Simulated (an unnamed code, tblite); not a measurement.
**The cluster NbS2: which spin state is lowest**

Is the doublet the ground state of the cluster NbS2? Other spin states are computed and compared level by level.

The runs use the unnamed code, Gaussian basis; as each input shows.

The runs, in order: quartet, relaxed (GFN1-xTB, GFN2-xTB, PBE0-D4/def2-TZVP, PBE-D4/def2-TZVP, r2SCAN-D4/def2-TZVP, CAM-B3LYP-D4/def2-TZVP, B3LYP-D4/def2-TZVP, revPBE-D4/def2-TZVP, HSE06-D4/def2-TZVP, HF/def2-TZVP, CCSD(T)/def2-TZVPP, MP2/def2-TZVP, RPA/def2-TZVP); the doublet's energies come from earlier runs.

6 further runs of the same task are left out: 1 for a known fault of the program, 5 set aside as unsound or not needed. Runs told in other sessions of the task aren't counted.

## 1. The relaxed structure

The geometry is that of the doublet, from an earlier relaxation (PBE-D4/def2-TZVP). At that level it is the lowest of the isomers that a small search found.

3 atoms, charge 0, spin multiplicity 2.

Atoms are counted from 1 here; the program's logs count them from 0.

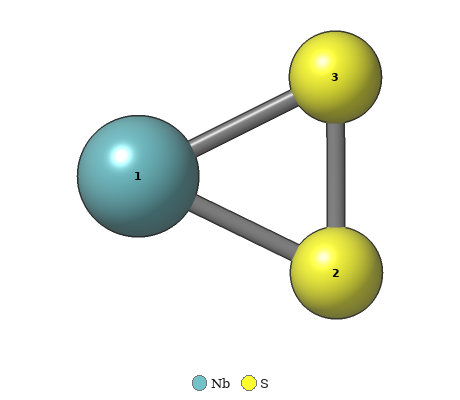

The geometry (niobium teal, sulfur yellow); atoms are numbered from 1 in the order of the file.

As a file:

```
Nb    1.1585   -0.7653    0.0118
S    -0.5837    0.3599   -1.0358
S    -0.5747    0.4055    1.0239
```

Nb takes a core potential in the def2 sets. No spin-orbit coupling is included.

## 2. Relaxing the quartet

Input file in.yaml:

```yaml
crystal:
  periodic: [false, false, false]
  atoms:
    - {symbol: Nb, position_ang: [1.158461, -0.765336, 0.011840]}
    - {symbol: S, position_ang: [-0.583741, 0.359864, -1.035771]}
    - {symbol: S, position_ang: [-0.574720, 0.405462, 1.023932]}
basis:
  gaussian: {orbitals: def2-TZVP}
magnetization: {spin_polarized: true, initial_magnetization: 3}
hamiltonian: {xc: pbe, dispersion: d4}
scf: {lower_state_search: "off"}
output: {orbitals: {seedname: orbitals}}
relax: {f_tol: 0.02, max_steps: 100}
```

Started as:

```console
dft run in.yaml --threads 4 --pin off --events-out ev --progress --plain --max-ram 3916MiB
```

The log of the run, cut to the lines that bear on the results:

```text
Functional definition: PBE
  name "PBE"
  cite "Perdew, Burke & Ernzerhof, Phys. Rev. Lett. 77, 3865 (1996) doi:10.1103/PhysRevLett.77.3865"
  parent pbe
[...]
840 factors; their error is unknown
[...]
mean field -23212.82919910 eV, -853.0557388463 hartree, gradient 2.2e-6 eV, S^2 3.844508; 0 other end points of the search recorded, 0 dependent functions left out
[...]
reference -23212.82924413 eV, -853.0557405010 hartree; 24, 21 occupied and 90, 93 virtual orbitals, 840 factors
relax step   1: F+E_penalty+E_count = -23212.95956849 eV  Δ(F+E_penalty+E_count) = +0.000e0 eV  max|allowed force component| = 3.017e-1 eV/Å  Δτ_max = 0.0000 Å  (21 SCF iters, accepted)
[...]
relax step   2: F+E_penalty+E_count = -23212.96271480 eV  Δ(F+E_penalty+E_count) = -3.146e-3 eV  max|allowed force component| = 6.512e-3 eV/Å  Δτ_max = 0.0119 Å  (25 SCF iters, accepted)
Total energy: -23212.96275971 eV, -853.0606471081 hartree
Atom 0 at     1.168421    -0.771916     0.011947 Å, force    -0.006512     0.004304    -0.000007 eV/Å
Atom 1 at    -0.588726     0.363153    -1.036020 Å, force     0.003188    -0.002207    -0.003996 eV/Å
Atom 2 at    -0.579694     0.408753     1.024073 Å, force     0.003324    -0.002097     0.004002 eV/Å
Dipole moment:     0.638427    -0.421774     0.006529 e Å
Checks for a lower state left out: stability, starts, cluster_reference, orbital_swaps, neighbouring_geometries, increment
```

Run time: 2.4 s. Hardware: 4 threads of Arm Neoverse V2, shared host.

Along the way:

| step | energy from step 1 (eV) | largest force component (eV/Å) |
| --- | --- | --- |
| 1 | 0.0000 | 0.3017 |
| 2 | -0.0031 | 0.0065 |

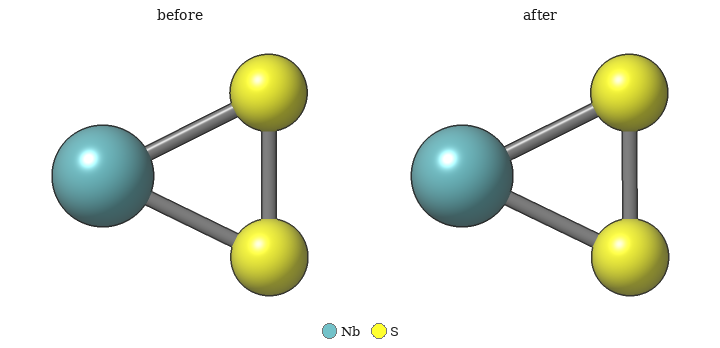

The geometry before (left) and after (right).

Distances of close pairs at the start and the end, largest changes first:

| bond | before (Å) | after (Å) | change (Å) |
| --- | --- | --- | --- |
| Nb1–S2 | 2.324 | 2.340 | +0.016 |
| Nb1–S3 | 2.324 | 2.340 | +0.016 |
| S2–S3 | 2.060 | 2.061 | +0.000 |

## 3. Quartet, GFN1-xTB

Tight binding, by tblite at 300 K electronic temperature and without a spin-polarisation term:

```python
tblite.interface.Calculator('GFN1-xTB', numbers, positions, charge=0, uhf=3).singlepoint()
```

Energy -251.2493 eV.

## 4. Quartet, GFN2-xTB

Tight binding, by tblite at 300 K electronic temperature and without a spin-polarisation term:

```python
tblite.interface.Calculator('GFN2-xTB', numbers, positions, charge=0, uhf=3).singlepoint()
```

Energy -225.5096 eV.

## 5. Quartet, PBE0-D4/def2-TZVP

start.molden holds the orbitals of an earlier run on this state, given as this run's starting guess.

Input file in.yaml:

```yaml
crystal:
  periodic: [false, false, false]
  atoms:
    - {symbol: Nb, position_ang: [1.168421, -0.771916, 0.011947]}
    - {symbol: S, position_ang: [-0.588726, 0.363153, -1.036020]}
    - {symbol: S, position_ang: [-0.579694, 0.408753, 1.024073]}
basis:
  gaussian: {orbitals: def2-TZVP, initial_orbitals: start.molden}
magnetization: {spin_polarized: true, initial_magnetization: 3}
hamiltonian: {xc: pbe0, dispersion: d4}
output: {orbitals: {seedname: orbitals}}
```

Launched as before.

The log of the run:

```text
Functional definition: PBE0
  name "PBE0"
  cite "Adamo & Barone, J. Chem. Phys. 110, 6158 (1999) doi:10.1063/1.478522"
  cite "Perdew, Burke & Ernzerhof, Phys. Rev. Lett. 77, 3865 (1996) doi:10.1103/PhysRevLett.77.3865"
  parent pbe
  parameter a = 0.25
  parameter kappa = 0.804
  parameter beta = 0.06672455060314922
  exchange = (1 - a)*pbe_x(kappa = kappa, mu = beta*pi^2/3) + a*exact_x
  correlation = pbe_c(beta = beta)
913 factors; their error is unknown
mean field evaluation 1: about -23213.3203 eV, gradient 7.7e0 eV
mean field evaluation 2: about -23213.4315 eV, gradient 2.3e-1 eV
mean field evaluation 4: about -23213.5002 eV, gradient 8.9e-2 eV
mean field evaluation 8: about -23213.5002 eV, gradient 1.1e-5 eV
mean field evaluation 16: about -23213.4330 eV, gradient 1.8e-1 eV
mean field evaluation 32: about -23213.5002 eV, gradient 1.2e-5 eV
mean field -23213.50018245 eV, -853.0803970294 hartree, gradient 1.1e-5 eV, S^2 3.865231; 5 other end points of the search recorded, 0 dependent functions left out
reference -23213.50021620 eV, -853.0803982696 hartree; 24, 21 occupied and 90, 93 virtual orbitals, 913 factors
Total energy: -23213.60919187 eV, -853.0844030517 hartree
```

Wall time 4.6 s (4 threads of Arm Neoverse V2, shared host).

From the report: HOMO -5.30 eV, LUMO -2.57 eV (over both spins); ⟨S²⟩ 3.865 (pure: 3.75).

## 6. Quartet, PBE-D4/def2-TZVP

Changes to in.yaml since step 5:

```diff
@@ -9,3 +9,4 @@
 magnetization: {spin_polarized: true, initial_magnetization: 3}
-hamiltonian: {xc: pbe0, dispersion: d4}
+hamiltonian: {xc: pbe, dispersion: d4}
+scf: {omitted_lower_state_checks: [starts]}
 output: {orbitals: {seedname: orbitals}}
```

Launched as before.

The log of the run:

```text
Functional definition: PBE
  name "PBE"
  cite "Perdew, Burke & Ernzerhof, Phys. Rev. Lett. 77, 3865 (1996) doi:10.1103/PhysRevLett.77.3865"
  parent pbe
  parameter kappa = 0.804
  parameter beta = 0.06672455060314922
  exchange = pbe_x(kappa = kappa, mu = beta*pi^2/3)
  correlation = pbe_c(beta = beta)
these checks for a lower state are left out or cut short: starts
840 factors; their error is unknown
mean field evaluation 1: about -23212.7293 eV, gradient 7.6e0 eV
mean field evaluation 2: about -23212.8386 eV, gradient 2.0e-1 eV
mean field evaluation 4: about -23212.8324 eV, gradient 3.3e-2 eV
mean field evaluation 8: about -23212.8324 eV, gradient 1.8e-5 eV
mean field -23212.83242469 eV, -853.0558573842 hartree, gradient 1.8e-5 eV, S^2 3.852339; 0 other end points of the search recorded, 0 dependent functions left out
reference -23212.83246960 eV, -853.0558590347 hartree; 24, 21 occupied and 90, 93 virtual orbitals, 840 factors
Total energy: -23212.96275971 eV, -853.0606471080 hartree
Checks for a lower state left out: starts
```

It took 1.7 s on 4 threads of Arm Neoverse V2, shared host.

HOMO -4.02 eV, LUMO -3.40 eV (over both spins); ⟨S²⟩ 3.852 (pure: 3.75).

## 7. Quartet, r2SCAN-D4/def2-TZVP

Changes to in.yaml since step 6:

```diff
@@ -9,3 +9,3 @@
 magnetization: {spin_polarized: true, initial_magnetization: 3}
-hamiltonian: {xc: pbe, dispersion: d4}
+hamiltonian: {xc: r2scan, dispersion: d4}
 scf: {omitted_lower_state_checks: [starts]}
```

Same command.

The log of the run:

```text
Functional definition: r2SCAN
  name "r2SCAN"
  cite "Furness, Kaplan, Ning, Perdew & Sun, J. Phys. Chem. Lett. 11, 8208 (2020) doi:10.1021/acs.jpclett.0c02405"
  cite "Furness, Kaplan, Ning, Perdew & Sun, J. Phys. Chem. Lett. 11, 9248 (2020) doi:10.1021/acs.jpclett.0c03077"
  parent r2scan
  parameter k0 = 0.174
  parameter k1 = 0.065
  parameter a1 = 4.9479
  exchange = r2scan_x(k0 = k0, k1 = k1, a1 = a1)
  correlation = r2scan_c
these checks for a lower state are left out or cut short: starts
840 factors; their error is unknown
mean field evaluation 1: about -23220.7671 eV, gradient 5.5e0 eV
mean field evaluation 2: about -23220.8132 eV, gradient 1.0e-1 eV
mean field evaluation 4: about -23220.8000 eV, gradient 3.1e-3 eV
mean field evaluation 8: about -23220.8000 eV, gradient 5.1e-5 eV
mean field -23220.79998598 eV, -853.3486598613 hartree, gradient 7.6e-6 eV, S^2 3.895774; 0 other end points of the search recorded, 0 dependent functions left out
reference -23220.80000810 eV, -853.3486606739 hartree; 24, 21 occupied and 90, 93 virtual orbitals, 840 factors
Total energy: -23220.82345487 eV, -853.3495223271 hartree
Checks for a lower state left out: starts
```

It took 5 s on 4 threads of Arm Neoverse V2, shared host.

Report: HOMO -4.36 eV, LUMO -3.38 eV (over both spins); ⟨S²⟩ 3.896 (pure: 3.75).

## 8. Quartet, CAM-B3LYP-D4/def2-TZVP

Changes to in.yaml since step 7:

```diff
@@ -9,3 +9,3 @@
 magnetization: {spin_polarized: true, initial_magnetization: 3}
-hamiltonian: {xc: r2scan, dispersion: d4}
+hamiltonian: {xc: {name: CAM-B3LYP}, dispersion: d4}
 scf: {omitted_lower_state_checks: [starts]}
```

Same command.

The log of the run, cut to the lines that bear on the results:

```text
Functional definition: CAM-B3LYP
  name "CAM-B3LYP"
  cite "Yanai, Tew & Handy, Chem. Phys. Lett. 393, 51 (2004) doi:10.1016/j.cplett.2004.06.011"
  cite "Iikura, Tsuneda, Yanai & Hirao, J. Chem. Phys. 115, 3540 (2001) doi:10.1063/1.1383587"
  cite "Becke, Phys. Rev. A 38, 3098 (1988) doi:10.1103/PhysRevA.38.3098"
  cite "Lee, Yang & Parr, Phys. Rev. B 37, 785 (1988) doi:10.1103/PhysRevB.37.785"
  cite "Vosko, Wilk & Nusair, Can. J. Phys. 58, 1200 (1980) doi:10.1139/p80-159"
[...]
  # Exact exchange under (alpha + beta erf(omega r))/r, Becke's under what is left of 1/r.
[...]
897 factors; their error is unknown
179 factors; integrals over basis functions are off by at most 7.8e-5 eV
[...]
mean field -23220.15413428 eV, -853.3249252490 hartree, gradient 5.3e-6 eV, S^2 3.803786; 0 other end points of the search recorded, 0 dependent functions left out
reference -23220.15423603 eV, -853.3249289883 hartree; 24, 21 occupied and 90, 93 virtual orbitals, 897 factors
Total energy: -23220.26909004 eV, -853.3291497954 hartree
Checks for a lower state left out: starts
```

Wall time 6.5 s (4 threads of Arm Neoverse V2, shared host).

HOMO -6.61 eV, LUMO -1.71 eV (over both spins); ⟨S²⟩ 3.804 (pure: 3.75).

## 9. Quartet, B3LYP-D4/def2-TZVP

Changes to in.yaml since step 8:

```diff
@@ -9,3 +9,3 @@
 magnetization: {spin_polarized: true, initial_magnetization: 3}
-hamiltonian: {xc: {name: CAM-B3LYP}, dispersion: d4}
+hamiltonian: {xc: {name: B3LYP}, dispersion: d4}
 scf: {omitted_lower_state_checks: [starts]}
```

Same command.

The log of the run, cut to the lines that bear on the results:

```text
Functional definition: B3LYP
  name "B3LYP"
  cite "Stephens, Devlin, Chabalowski & Frisch, J. Phys. Chem. 98, 11623 (1994) doi:10.1021/j100096a001"
  cite "Becke, Phys. Rev. A 38, 3098 (1988) doi:10.1103/PhysRevA.38.3098"
  cite "Lee, Yang & Parr, Phys. Rev. B 37, 785 (1988) doi:10.1103/PhysRevB.37.785"
  cite "Vosko, Wilk & Nusair, Can. J. Phys. 58, 1200 (1980) doi:10.1139/p80-159"
[...]
913 factors; their error is unknown
[...]
mean field -23222.49378141 eV, -853.4109056953 hartree, gradient 2.7e-5 eV, S^2 3.816887; 0 other end points of the search recorded, 0 dependent functions left out
reference -23222.49399180 eV, -853.4109134267 hartree; 24, 21 occupied and 90, 93 virtual orbitals, 913 factors
Total energy: -23222.71353332 eV, -853.4189814288 hartree
Checks for a lower state left out: starts
```

Wall time 2.6 s (4 threads of Arm Neoverse V2, shared host).

Report: HOMO -5.03 eV, LUMO -2.67 eV (over both spins); ⟨S²⟩ 3.817 (pure: 3.75).

(Part 1 of 2 ends here.)
